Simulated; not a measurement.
# KF: how the functional changes the phonons

Carobbiite (KF, space group Fm3̄m, No. 225). Each set was computed at the lattice constants that its functional gives at zero pressure. Both runs share their settings: phonons by linear response on a 4 × 4 × 4 mesh of wavevectors (a plane-wave cutoff of 420 eV and 8 × 8 × 8 k-points).

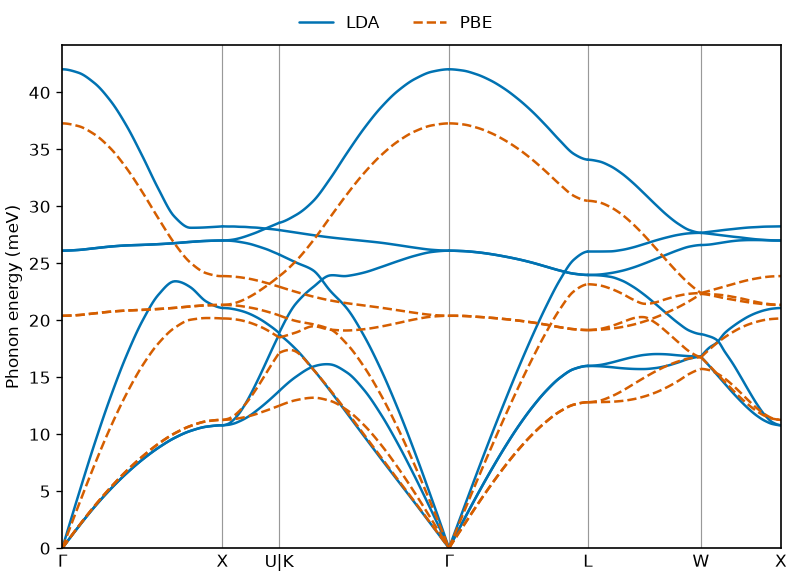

| functional | lattice constants | highest frequency on the path |
| --- | --- | --- |
| LDA | a = 5.162 Å | 42.0 meV |
| PBE | a = 5.421 Å | 37.3 meV |

The larger the cell, the lower the top of the spectrum: from LDA to PBE the volume grows by 15.8 % and the highest frequency falls by 11.3 %. At X the lowest branch lies at 10.8 meV (LDA) and 11.3 meV (PBE).

What the underlying runs cost (DFPT phonons, KF, 2 atoms, k-mesh 8×8×8, cutoff 420 eV, q-mesh 4×4×4), on shared hosts:

| level | hardware | wall time |
| --- | --- | --- |
| LDA | 4 threads of Arm Neoverse V2 | 37 s |
| PBE | 2 threads of Arm Neoverse V2 | 87 s |
